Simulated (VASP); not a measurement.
# The crystal structure of HgSe

Tiemannite (HgSe) (space group F4̄3m, No. 216), a = 6.080 Å. Cell and atoms were relaxed with LDA in VASP.

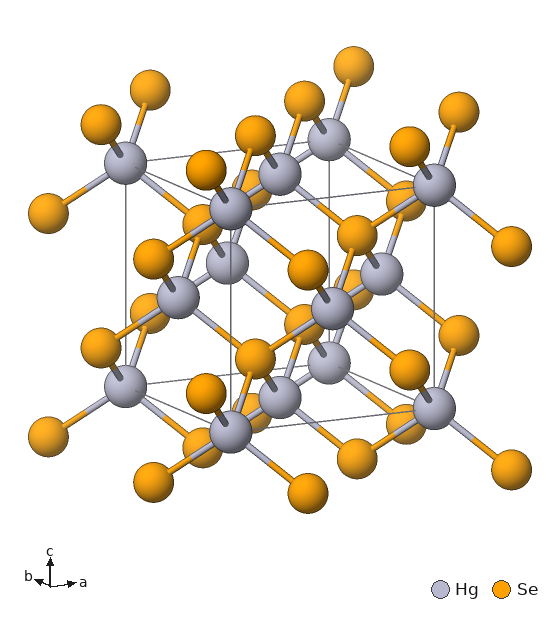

Thin lines mark the conventional cell. Atoms beyond the cell are drawn where they complete the neighbours of those inside.

**By how many Se atoms is Hg surrounded, and in which shape?** Four Se, at the corners of a regular tetrahedron, 2.63 Å away.

**And seen from Se: to which atoms is it bound?** To four Hg.

**Which formula do these two numbers give?** Each Hg has 4 bonds to Se and each Se has 4 to Hg, so there is 4/4 = 1 Se for each Hg: HgSe.

Run time: 23 s on 4 MPI ranks of AMD EPYC 7R43 (Zen 3), shared host (VASP, cell relaxation, LDA, HgSe, 2 atoms, k-mesh 12×12×12, cutoff 450 eV).
